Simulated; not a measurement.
# Optical absorption of MgO by r²SCAN, PBE and LDA

Periclase (MgO), space group Fm3̄m (No. 225), a = 4.217 Å. The same cell was run with r²SCAN, PBE and LDA on 10 × 10 × 10 k-points, from independent transitions between the bands. The plot shows ε₂.

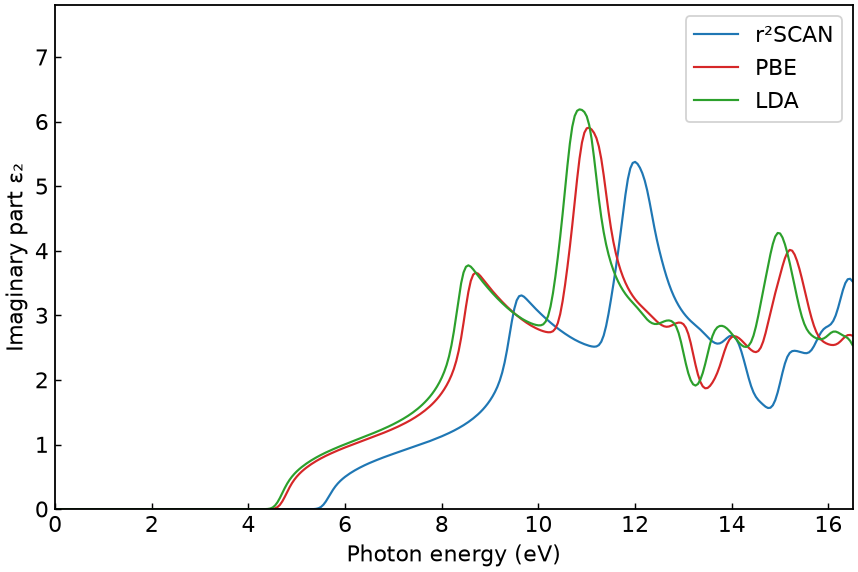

| functional | smallest vertical gap (eV) | ε∞ | one peak of ε₂ (eV) |
| --- | --- | --- | --- |
| r²SCAN | 5.59 | 2.97 | 12.0 |
| PBE | 4.71 | 3.26 | 11.0 |
| LDA | 4.62 | 3.34 | 10.9 |

r²SCAN opens the widest vertical gap, 5.59 eV, 0.97 eV more than LDA, and has the lowest ε∞. Small bumps can be left over from the k-mesh. The attraction between electron and hole is left out; with a gap this wide it binds excitons that shape the first part of a measured spectrum. Local fields are left out. All of these functionals as a rule give too small a gap.

Values given without a source come from calculations.

Run times and hardware (SCF and optical response, MgO, 2 atoms, k-mesh 9×9×9, dense mesh 10×10×10), all on 4 threads of Intel Xeon Platinum 8488C (Sapphire Rapids), shared host:

| level | cutoff | wall time |
| --- | --- | --- |
| PBE | 420 eV | 2.6 s |
| LDA | 420 eV | 2.4 s |
| r2SCAN | 500 eV | 3.3 s |
